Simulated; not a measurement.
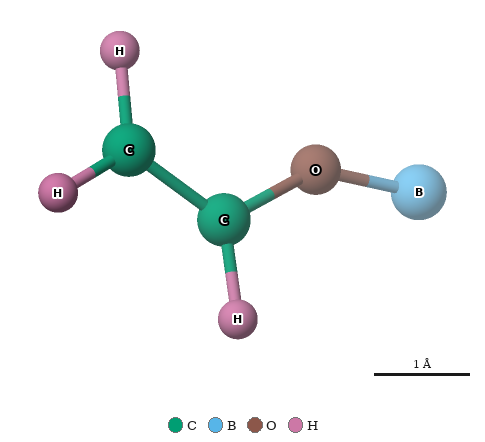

**Figure 1.** The structure as given in the input (ball-and-stick view, seen at a tilt).

Single-point calculation, with input and output: C2H3BO

The run: single-point calculation of C2H3BO. Method and program: RKS r2SCAN-D4/def2-TZVPP.

The geometry comes from this level: PBE0-D4/def2-TZVP.

## Log
```
Functional definition: r2SCAN
  name "r2SCAN"
  cite "Furness, Kaplan, Ning, Perdew & Sun, J. Phys. Chem. Lett. 11, 8208 (2020) doi:10.1021/acs.jpclett.0c02405"
  cite "Furness, Kaplan, Ning, Perdew & Sun, J. Phys. Chem. Lett. 11, 9248 (2020) doi:10.1021/acs.jpclett.0c03077"
  parent r2scan
  parameter k0 = 0.174
  parameter k1 = 0.065
  parameter a1 = 4.9479
  exchange = r2scan_x(k0 = k0, k1 = k1, a1 = a1)
  correlation = r2scan_c
857 factors; their error is unknown
mean field evaluation 1: about -4836.1440 eV, gradient 5.8e1 eV
mean field evaluation 2: about -4821.6751 eV, gradient 1.0e2 eV
mean field evaluation 4: about -4842.8540 eV, gradient 8.5e0 eV
mean field evaluation 8: about -4843.0252 eV, gradient 2.6e-1 eV
mean field evaluation 16: about -4843.0095 eV, gradient 1.2e-4 eV
mean field -4843.00952067 eV, -177.9773171749 hartree, gradient 2.8e-5 eV, S^2 0.000000; 0 other end points of the search recorded, 0 dependent functions left out
reference -4843.00953222 eV, -177.9773175995 hartree; 14, 14 occupied and 152, 152 virtual orbitals, 857 factors
Total energy: -4843.03647894 eV, -177.9783078729 hartree
```

This output came from the following input.

## Input file
```yaml
crystal:
  periodic: [false, false, false]
  atoms:
    - {symbol: C, position_ang: [-0.523228, 0.929719, -0.233188]}
    - {symbol: C, position_ang: [0.278787, 0.010363, 0.263304]}
    - {symbol: B, position_ang: [0.703083, -2.477163, -0.024360]}
    - {symbol: O, position_ang: [0.213037, -1.292501, -0.156810]}
    - {symbol: H, position_ang: [-1.260933, 0.692508, -0.988554]}
    - {symbol: H, position_ang: [-0.444146, 1.947790, 0.121483]}
    - {symbol: H, position_ang: [1.033400, 0.189275, 1.018124]}
basis:
  gaussian: {orbitals: def2-TZVPP}
hamiltonian: {xc: r2scan, dispersion: d4}
```

Command:
```bash
dft run in.yaml --threads 2 --pin off --events-out ev --progress --plain --max-ram 4352MiB
```

## Results in brief

| quantity | value |
| --- | --- |
| outcome | converged |
| total energy | −4843.0365 eV |
| mean-field energy | −4843.0095 eV |
| dispersion energy | −0.0269 eV |
| SCF solution under orbital rotations | stable |
| hardware | 2 threads of Arm Neoverse V2, 23 GiB of memory available, shared host |
| wall time | 2.5 s (CPU time 4.6 s) |
| peak memory | 0.16 GiB |
